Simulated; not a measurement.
# CrGa7N8: one cell, many SCF starts

How much does the result for CrGa7N8 depend on the starting moments? The same cell is run from several starts. We look at CrGa$_{7}$N$_{8}$: a supercell of a measured crystal with one cation replaced (not relaxed), with 16 atoms per cell. One Ga of COD entry 1536825 is replaced by Cr, with no charge compensation.

Program: an electronic-structure code. Level of theory: DFT LDA+U, PAW, plane waves, scalar-relativistic; U − J = 3.7 eV on Cr d. These are calculated values, not measurements.

### 1 The starting structure

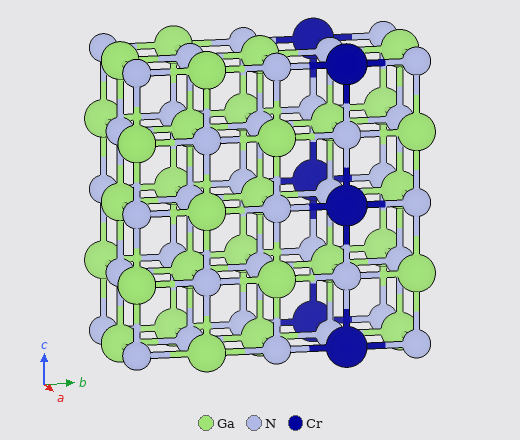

Start, viewed slightly off an axis; gallium green, nitrogen light blue, chromium blue. 1×1×2 cells are drawn. Atoms on the faces are drawn again on the opposite ones.

As a file:

```
Ga N Cr
1.0
     3.98500    0.00000    0.00000
     0.00000    7.97000    0.00000
     0.00000    0.00000    3.98500
Ga N Cr
7 8 1
Cartesian
  1.9925 0.0000 0.0000
  1.9925 3.9850 0.0000
  1.9925 1.9925 1.9925
  1.9925 5.9775 1.9925
  0.0000 0.0000 1.9925
  0.0000 3.9850 1.9925
  0.0000 1.9925 0.0000
  0.0000 0.0000 0.0000
  0.0000 3.9850 0.0000
  0.0000 1.9925 1.9925
  0.0000 5.9775 1.9925
  1.9925 0.0000 1.9925
  1.9925 3.9850 1.9925
  1.9925 1.9925 0.0000
  1.9925 5.9775 0.0000
  0.0000 5.9775 0.0000
```

Atoms are counted from 1 in the order of input.yaml (N16 and so on).

The first starts: usual moment, plain SCF; no spin polarisation; spin on, no moments given (the program may seed its own), plain SCF. What is tried next depends on their ends.

“Plain SCF” means no search for lower states. 

Site moments are integrals over atomic spheres and don't add up to the total.

### 2 Usual moment, plain SCF

Contents of input.yaml:

```yaml
crystal:
  lattice:
    - [3.985, 0.0, 0.0]
    - [0.0, 7.97, 0.0]
    - [0.0, 0.0, 3.985]
  atoms:
    - { symbol: Ga, position: [0.5, 0.0, 0.0] }
    - { symbol: Ga, position: [0.5, 0.5, 0.0] }
    - { symbol: "N", position: [0.0, 0.0, 0.0] }
    - { symbol: "N", position: [0.0, 0.5, 0.0] }
    - { symbol: Ga, position: [0.5, 0.25, 0.5] }
    - { symbol: Ga, position: [0.5, 0.75, 0.5] }
    - { symbol: "N", position: [0.0, 0.25, 0.5] }
    - { symbol: "N", position: [0.0, 0.75, 0.5] }
    - { symbol: Ga, position: [0.0, 0.0, 0.5] }
    - { symbol: Ga, position: [0.0, 0.5, 0.5] }
    - { symbol: "N", position: [0.5, 0.0, 0.5] }
    - { symbol: "N", position: [0.5, 0.5, 0.5] }
    - { symbol: Ga, position: [0.0, 0.25, 0.0] }
    - { symbol: Cr, position: [0.0, 0.75, 0.0], spin: 3.0 }
    - { symbol: "N", position: [0.5, 0.25, 0.0] }
    - { symbol: "N", position: [0.5, 0.75, 0.0] }
magnetization:
  spin_polarized: true
hamiltonian:
  xc: lda
  pseudopotentials: { kind: paw }
  hubbard: { sites: [{ species: Cr, l: d, u_eff: 3.7 }] }
basis:
  ecutwfc: 420
kpoints:
  mp_grid: { grid: [2, 1, 2] }
scf:
  occupations: { method: fermi_dirac, width: 0.01 }
  lower_state_search: "off"
output:
  forces: true
  stress: true
  write_density: true
  write_potential: true
  elf: true
  volumetric_format: npy
```

Command:

```console
$ dft run input.yaml --threads 4 --pin off --max-ram 9216MiB --backend cpu --events-out ev --progress --plain --runs-dir out
```

Standard output:

```text
Ga: projections on atomic orbitals take those of the free atom [Ar] 3d10 4s2 4p1, of charge +0.00 (hamiltonian.pseudopotentials.projection_atoms); the dataset's partial waves leave at most 1.1e-6 of an orbital's norm unspanned inside its sphere
N: projections on atomic orbitals take those of the free atom [He] 2s2 2p3, of charge +0.00 (hamiltonian.pseudopotentials.projection_atoms); the dataset's partial waves leave at most 9.3e-9 of an orbital's norm unspanned inside its sphere
Cr: projections on atomic orbitals take those of the free atom [Ne] 3s2 3p6 3d5 4s1, of charge +0.00 (hamiltonian.pseudopotentials.projection_atoms); the dataset's partial waves leave at most 7.0e-7 of an orbital's norm unspanned inside its sphere
Engine: dft, x86_64-unknown-linux-gnu
Pseudopotentials: kind: paw
Pseudopotential: Ga, paw, valence charge 13, recommended cutoff 420 eV (normal), Ga.paw
Pseudopotential: N, paw, valence charge 5, recommended cutoff 420 eV (normal), N.paw
Pseudopotential: Cr, paw, valence charge 14, recommended cutoff 420 eV (normal), Cr.paw
Functional definition: SPW92
  exchange = slater_x
  correlation = pw_c
Crystal: 16 atoms, lattice volume = 126.565 Å³
Basis set: ecut = 420 eV, 2475 PW (Γ)
Bands: 90, of which v1, the nominal top of the filled ones, is band 73 counted from 1 (72 counted from 0)
Symmetry: 16 space group operations
Space group: P4/mmm (ITA 123), of the structure as read, at distance tolerance 5.0e-5 Å
Magnetic group: BNS 123.339 (UNI 999), of the structure as read, at distance tolerance 5.0e-5 Å
k-points: 3 of 4
Non-local potential: Ga, projectors of the file, l = 0: 2, l = 1: 2, l = 2: 3, l = 3: 1
Non-local potential: N, projectors of the file, l = 0: 2, l = 1: 2, l = 2: 1
Non-local potential: Cr, projectors of the file, l = 0: 3, l = 1: 2, l = 2: 3, l = 3: 1
PAW form: soft (Blöchl's): semilocal exchange-correlation on the pseudo side does not see the compensation charge
PAW frozen core: Ga, regenerated for the run's functional, and the local potential with it (the file was generated under x = pbe(κ = 0.804, μ = 0.2195149727645171), c = pbe(β = 0.06672455060314922))
PAW frozen core: N, regenerated for the run's functional, and the local potential with it (the file was generated under x = pbe(κ = 0.804, μ = 0.2195149727645171), c = pbe(β = 0.06672455060314922))
PAW frozen core: Cr, regenerated for the run's functional, and the local potential with it (the file was generated under x = pbe(κ = 0.804, μ = 0.2195149727645171), c = pbe(β = 0.06672455060314922))
PAW one-centre angular grid: Ga, 590 points (default); XC on 64 Gauss nodes
PAW one-centre angular grid: N, 110 points (default); XC on 64 Gauss nodes
PAW one-centre angular grid: Cr, 590 points (default); XC on 64 Gauss nodes
Initial density: superposition of atomic densities (chi_scale 0.1, normalization cell, long waves kept (reshape's long-wave potential 0.17 eV rms))
Starting moments: Σ|m| = 3 μB on 1 of 16 sites
Initial wavefunctions: pseudopotential atomic-orbital guess
Functional: x = slater, c = lda
SCF iter   1: F=—  HF=-32264.839385 eV  |F-HF|=—  |Δ(HF+E_count)|=         —  Δρ=7.35e-2 (↑6.72e-2 ↓7.35e-2)  dr2=2.06e1  dr2_m=2.69e-1  M=3.000 μB ∫|m|=3.276 μB  β_m=0.30  ethr=3.10e-3  ⟨swp⟩=7.3  Hψ=1948  notcnv=0  defer=11
preconditioner: auto → Kerker (q_TF=auto, 2.791 Å⁻¹)  [metal: Δε(μ)=0.021 eV  Ē_g=17.676 eV  σ=0.010 eV  W_gap=0.47  n_scr=46 (ndim 8)  ℏωp=38.6 eV  f_vac=0.000  D(μ)=9.70/eV (n_scr^D=116)]
spin=Collinear: Kerker preconditioning applied to the charge; magnetization (m = ρ↑ − ρ↓) channel mixes plain (no charge-response kernel on spin).
SCF iter   2: F=—  HF=-32261.425699 eV  |F-HF|=—  |Δ(HF+E_count)|=    3.41e0  Δρ=4.59e-2 (↑4.38e-2 ↓4.59e-2)  dr2=7.48e0  dr2_m=2.31e-1  M=3.000 μB ∫|m|=3.273 μB  β_m=0.30  ethr=3.10e-3  ⟨swp⟩=2.8  Hψ=800  notcnv=0  defer=61
Mixer restart at iter 2: flushing history
preconditioner: auto → Resta (q_TF=auto, 2.791 Å⁻¹)  ε∞=5.8  [insulator: Δε(μ)=0.104 eV  Ē_g=17.618 eV  σ=0.010 eV  W_gap=0.99  n_scr=46 (ndim 8)  ℏωp=38.6 eV  f_vac=0.000  D(μ)=0.28/eV (n_scr^D=0)  ε∞_Penn≈5.8]
spin=Collinear: Resta preconditioning applied to the charge; magnetization (m = ρ↑ − ρ↓) channel mixes plain (no charge-response kernel on spin).
spin-set hold released at iteration 2 (the charge has settled, or the pull on large starting moments outlasts its swing): the magnetisation degrees of freedom join the quasi-Newton model from the next iteration; the mixer history was flushed
SCF iter   3: F=—  HF=-32260.244669 eV  |F-HF|=—  |Δ(HF+E_count)|=    1.18e0  Δρ=2.91e-2 (↑2.91e-2 ↓2.88e-2)  dr2=2.59e0  dr2_m=1.31e-1  M=3.000 μB ∫|m|=3.269 μB  β_m=0.52  ethr=3.10e-3  ⟨swp⟩=2.2  Hψ=709  notcnv=0  defer=61
SCF iter   4: F=—  HF=-32259.801290 eV  |F-HF|=—  |Δ(HF+E_count)|=   4.43e-1  Δρ=8.34e-3 (↑8.34e-3 ↓8.00e-3)  dr2=1.49e-1  dr2_m=4.91e-3  M=3.000 μB ∫|m|=3.221 μB  β_m=0.60  ethr=1.78e-3  ⟨swp⟩=2.5  Hψ=776  notcnv=0  defer=65
SCF iter   5: F=—  HF=-32259.790538 eV  |F-HF|=—  |Δ(HF+E_count)|=   1.08e-2  Δρ=2.76e-3 (↑2.54e-3 ↓2.76e-3)  dr2=1.67e-2  dr2_m=5.10e-4  M=3.000 μB ∫|m|=3.202 μB  β_m=0.62  ethr=1.03e-4  ⟨swp⟩=2.7  Hψ=1012  notcnv=0  defer=65
SCF iter   6: F=—  HF=-32259.789062 eV  |F-HF|=—  |Δ(HF+E_count)|=   1.48e-3  Δρ=7.33e-4 (↑7.33e-4 ↓6.88e-4)  dr2=6.47e-4  dr2_m=3.18e-4  M=3.000 μB ∫|m|=3.188 μB  β_m=0.81  ethr=1.15e-5  ⟨swp⟩=2.8  Hψ=990  notcnv=0  defer=65
SCF iter   7: F=—  HF=-32259.789386 eV  |F-HF|=—  |Δ(HF+E_count)|=   3.24e-4  Δρ=1.86e-4 (↑1.45e-4 ↓1.86e-4)  dr2=6.06e-5  dr2_m=1.20e-5  M=3.000 μB ∫|m|=3.181 μB  β_m=0.73  ethr=4.46e-7  ⟨swp⟩=2.0  Hψ=894  notcnv=0  defer=65
SCF iter   8: F=—  HF=-32259.789381 eV  |F-HF|=—  |Δ(HF+E_count)|=   4.33e-6  Δρ=5.36e-5 (↑5.36e-5 ↓4.98e-5)  dr2=5.44e-6  dr2_m=9.97e-7  M=3.000 μB ∫|m|=3.180 μB  β_m=0.67  ethr=4.18e-8  ⟨swp⟩=2.0  Hψ=923  notcnv=0  defer=65
SCF iter   9: F=—  HF=-32259.789378 eV  |F-HF|=—  |Δ(HF+E_count)|=   3.16e-6  Δρ=2.89e-5 (↑2.89e-5 ↓1.18e-5)  dr2=9.41e-7  dr2_m=2.09e-7  M=3.000 μB ∫|m|=3.180 μB  β_m=0.78  ethr=3.75e-9  ⟨swp⟩=2.0  Hψ=879  notcnv=0  defer=65
SCF iter  10: F=—  HF=-32259.789379 eV  |F-HF|=—  |Δ(HF+E_count)|=   4.32e-7  Δρ=1.29e-5 (↑1.29e-5 ↓8.34e-6)  dr2=3.33e-7  dr2_m=3.33e-8  M=3.000 μB ∫|m|=3.180 μB  β_m=0.75  ethr=6.49e-10  ⟨swp⟩=2.3  Hψ=883  notcnv=0  defer=65
SCF iter  11: F=-32259.789379 eV  HF=-32259.789379 eV  |F-HF|=3.01e-9  |Δ(HF+E_count)|=   6.56e-8  Δρ=2.19e-6 (↑2.19e-6 ↓1.46e-6)  dr2=6.11e-9  dr2_m=2.01e-9  M=3.000 μB ∫|m|=3.180 μB  ethr=6.90e-11  ⟨swp⟩=20.8  Hψ=3975  notcnv=0
SCF 1 converged in 11 iterations: F = -32259.789379 eV  dr2 = 6.11e-9
SCF converged after 11 iterations
Magnetization: 3.0000 μB (74.0000 up, 71.0000 down)
Absolute magnetization: 3.1859 μB (∫|ρ↑−ρ↓|, with the PAW one-centre terms)
Spin contamination: 0.0224 ħ² per cell (⟨S²⟩ above its minimum at these occupations)
Per-site moments (μB) at R_I (Å): [(0.0050638106944236394, 0.82190625), (0.005063810694423847, 0.8219062500000001), (-0.0002898030869303263, 0.82190625), (-0.0002898030869308468, 0.8219062500000001), (0.00018086996891906378, 0.8219062500000001), (0.009243054466046592, 0.82190625), (-0.004237190055332995, 0.8219062500000001), (0.016422674092133153, 0.82190625), (0.005063810694423679, 0.82190625), (0.005063810694423769, 0.8219062500000001), (0.006781689392860462, 0.82190625), (0.006781689392860229, 0.8219062500000001), (-0.0032797038141160373, 0.8219062500000001), (2.3581175672040624, 0.82190625), (-0.004237190055332863, 0.8219062500000001), (0.01642267409213291, 0.82190625)]
Free energy (F): -32259.789379 eV
Harris-Foulkes:  -32259.789379 eV  (|F-HF|=3.01e-9)
Internal energy: -32259.789379 eV  (E = F + TS)
E sigma→0 (E₀):  -32259.789379 eV
Fermi energy:    17.332754 eV
--- Per-component energies (eV) ---
  E_band       = 564.490662
  E_kinetic    = 2283.332264
  E_local      = -11941.297686  (includes V_loc(G=0)·N_el)
  E_nonlocal   = 3508.929282
  E_hartree    = 5669.647443
  E_xc         = -1115.727237
  E_vxc        = -1223.822001  (∫ρ·V_xc dr)
  E_hubbard    = 2.126379  (on-site DFT+U / exact-exchange correction)
  E_vhub       = -4.224038  (the Hubbard potential's part of the band-sum identity)
  E_paw        = -15537.806479  (= ΣΔE_a)
  E_vpaw       = -3397.718722  (= ΣTr[D̂ρ^β])
  E_aug_tail   = 0.001192  (compensation charges beyond the density's cutoff)
  E_ewald      = -15142.099373
  E_core_change = 13.104836  (= ΣΔE_core)
  E_smearing   = -0.000000  (= −TS)
  E_closure    = -0.000000  (closes the sum)
  Σ components = -32259.789379   (vs F -32259.789379, Δ=0.00e0)
--- Forces (eV/Å), atoms counted from 1 ---
  atom   1  Ga     0.00000000    -0.27158527     0.00000000
  atom   2  Ga     0.00000000     0.27158527     0.00000000
  atom   3  N      0.00000000     0.11299164     0.00000000
  atom   4  N      0.00000000    -0.11299164     0.00000000
  atom   5  Ga    -0.00000000     0.00000000     0.00000000
  atom   6  Ga     0.00000000     0.00000000     0.00000000
  atom   7  N      0.00000000     0.00000000    -0.00000000
  atom   8  N      0.00000000     0.00000000     0.00000000
  atom   9  Ga    -0.00000000    -0.27158527     0.00000000
  atom  10  Ga    -0.00000000     0.27158527     0.00000000
  atom  11  N     -0.00000000     0.14156285     0.00000000
  atom  12  N      0.00000000    -0.14156285     0.00000000
  atom  13  Ga     0.00000000     0.00000000     0.00000000
  atom  14  Cr    -0.00000000     0.00000000     0.00000000
  atom  15  N      0.00000000     0.00000000     0.00000000
  atom  16  N      0.00000000     0.00000000     0.00000000
  max |Σ_I F_I| component: 2.78e-17 eV/Å
--- Stress (GPa, compression-positive) ---
       50.243093       0.000000       0.000000
        0.000000      49.742705       0.000000
        0.000000       0.000000      50.243093
  P = ⅓ Tr σ = 50.0763 GPa (500.763 kbar)
--- Band table (eV; the first three rows and the last of 6) ---
  k-point 0 ↑: bands = ["-55.2932", "-27.0540", "-27.0540", "-26.9837", "-2.4378", "-0.8898", "-0.6778", "-0.1878", "-0.1420", "0.0064", "0.2575", "0.6489", "1.9181", "1.9437", "1.9437", "2.0968", "2.1484", "2.2171", "2.2171", "2.2286", "2.2286", "2.2475", "2.2617", "2.2997", "2.3189", "2.3245", "2.3245", "2.3666", "2.4453", "2.4453", "2.4706", "2.4974", "2.5189", "2.5203", "2.5559", "2.5559", "2.5886", "2.6036", "2.7046", "2.7047", "2.7133", "2.7133", "4.8084", "5.4130", "5.7918", "5.8212", "6.1744", "8.0764", "8.0764", "8.1742", "9.5929", "9.5929", "10.5449", "10.5449", "11.3307", "11.5234", "12.2997", "12.7141", "12.7141", "12.7333", "12.8882", "13.1683", "13.1683", "13.2233", "13.2361", "13.2361", "13.2775", "14.7576", "14.7576", "15.1343", "15.1343", "15.8938", "16.0064", "16.0064", "17.6084", "17.7318", "18.5067", "18.6254", "20.1951", "21.6484", "22.7987", "22.8319", "22.9958", "24.8660", "25.2084", "25.2084", "26.3531", "27.1048", "27.3712", "27.9230"]
  k-point 1 ↑: bands = ["-55.2930", "-27.0606", "-27.0535", "-26.9830", "-0.9014", "-0.7540", "0.1895", "0.2894", "0.3074", "0.4291", "0.5625", "0.9998", "1.9944", "2.0051", "2.0104", "2.0288", "2.0626", "2.0801", "2.0818", "2.0977", "2.1030", "2.1208", "2.1507", "2.1887", "2.1924", "2.2444", "2.2552", "2.2666", "2.2933", "2.3149", "2.3262", "2.3368", "2.3385", "2.4234", "2.4310", "2.4467", "2.4949", "2.5005", "2.5260", "2.5637", "2.7148", "2.8380", "2.9544", "3.2127", "3.2274", "5.0771", "5.8269", "9.1010", "9.5031", "10.0127", "10.0211", "10.0269", "10.1194", "10.3524", "10.5637", "10.9182", "11.2011", "11.3242", "11.3950", "11.9845", "12.2520", "12.8602", "12.9054", "13.6763", "13.7857", "14.2346", "14.5858", "14.6959", "14.9180", "15.7918", "15.8588", "16.1136", "16.1941", "16.2115", "18.7320", "20.9914", "22.7037", "22.7628", "22.9843", "23.8060", "23.8927", "24.2422", "24.3359", "24.9898", "25.9922", "26.0186", "26.0309", "26.3571", "26.9940", "27.1115"]
  k-point 2 ↑: bands = ["-55.2930", "-27.0598", "-27.0598", "-26.9823", "0.3070", "0.4003", "0.4003", "0.5978", "1.4695", "1.6394", "1.7339", "1.7339", "1.7550", "1.7741", "1.7741", "1.7895", "1.9159", "1.9301", "1.9405", "1.9668", "1.9668", "1.9796", "1.9796", "2.0196", "2.0196", "2.0594", "2.1021", "2.1021", "2.1272", "2.1821", "2.2175", "2.3201", "2.3201", "2.3451", "2.4792", "2.4792", "2.4943", "2.4967", "2.4987", "2.5345", "2.6221", "2.6265", "2.6265", "2.8414", "2.9606", "3.2389", "3.2389", "6.8288", "6.8288", "6.8318", "8.0149", "9.5091", "10.0186", "10.0186", "10.9490", "11.1155", "11.1155", "11.9850", "12.0621", "12.8322", "14.0026", "14.6653", "14.8706", "14.8706", "16.1095", "16.1731", "16.1731", "16.1746", "16.3926", "16.3926", "16.4332", "17.0378", "17.0486", "17.0486", "20.8971", "21.9573", "22.1211", "22.1211", "22.2081", "22.6821", "23.8980", "24.1985", "24.1985", "24.2853", "26.0017", "26.0017", "26.0054", "26.4097", "26.4158", "26.4158"]
  k-point 2 ↓: bands = ["-52.4898", "-24.3597", "-24.3597", "-24.2511", "0.3278", "0.4197", "0.4197", "0.6332", "1.4815", "1.6783", "1.7630", "1.7894", "1.7894", "1.7930", "1.7931", "1.7931", "1.9143", "1.9346", "1.9424", "1.9732", "1.9732", "1.9843", "1.9843", "2.0335", "2.0335", "2.0814", "2.1087", "2.1087", "2.1379", "2.1870", "2.2318", "2.3382", "2.3382", "2.3805", "2.4821", "2.4821", "2.5028", "2.5037", "2.5094", "2.5416", "2.6265", "2.6313", "2.6313", "2.8541", "2.9978", "3.2618", "3.2618", "7.0923", "7.0923", "7.0990", "8.0712", "9.8420", "10.0393", "10.0393", "11.3937", "11.7288", "11.7288", "11.9979", "12.8275", "12.9014", "14.5240", "16.1220", "16.1616", "16.2000", "16.2000", "16.2538", "16.2538", "16.2549", "16.4263", "16.4263", "16.4889", "20.8689", "20.8793", "20.8793", "21.9963", "22.1632", "22.1632", "22.2727", "22.3189", "24.0198", "24.1172", "24.2652", "24.2652", "24.3534", "26.0254", "26.0254", "26.0505", "26.4574", "26.4586", "26.4605"]
Occupation matrices written to <dir>
```

Wall time 3 s (4 threads of AMD EPYC 7R13 (Zen 3), shared host); peak memory 0.57 GiB.

End: ferromagnetic, site moments Cr14 2.36 μB, total 3.00 μB per cell, a gap of 0.56 eV on the k-mesh.

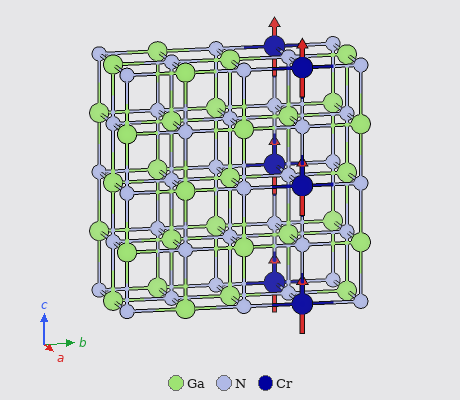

Arrows show the site moments: red and blue are opposite signs, and length grows with size. The axis is drawn upright for the eye.

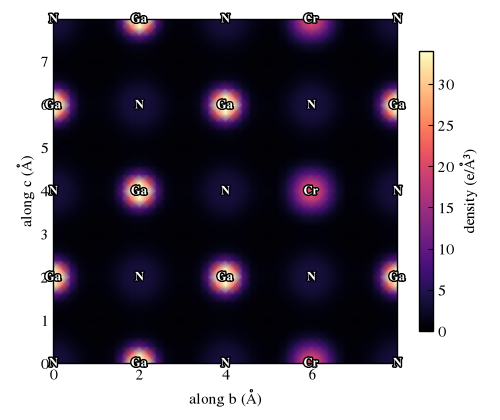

Density in a lattice plane of the grid's cell (edges 7.97 and 3.98 Å, at 0.000 of the third edge), which holds N and Ga and Cr. Only atoms in the plane are labelled; the density scale stops at 33.94 e/Å³. It is the smooth density of the valence electrons, not physical close to the nuclei.

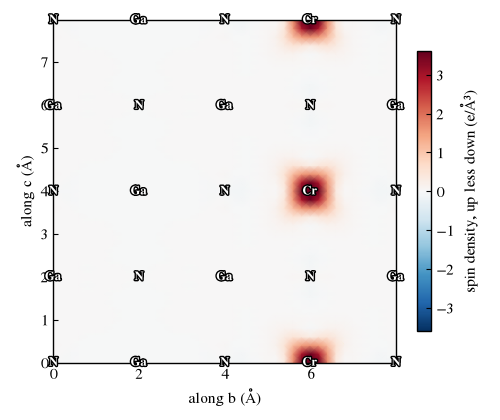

Spin density in a lattice plane of the grid's cell (edges 7.97 and 3.98 Å, at 0.000 of the third edge), which holds N and Ga and Cr.

(Part 1 of 2 ends here.)
